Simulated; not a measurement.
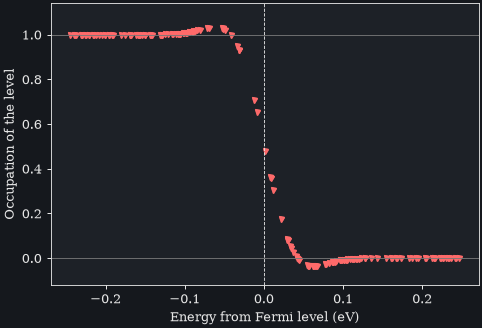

Occupations of the one-electron levels of the k mesh against their energy, from a run on CrRu, space group P-6m2 (No. 187), 4 atoms in the cell, with the program.

Which smearing scheme was used (Fermi-Dirac, Gaussian, Methfessel-Paxton or cold), and about what width?

Methfessel-Paxton smearing with a width of 0.05 eV. The occupations overshoot on both sides, up to 1.032 below the Fermi level and down to −0.035 above it; for the first-order scheme these extremes (±0.035) lie 1.22 widths, here 0.06 eV, from the Fermi level.

The run behind this (4 atoms in its input) needed 1.8 min of wall time on one thread of Arm Neoverse V2. The host was shared, so the time is rough. The program was a development build.
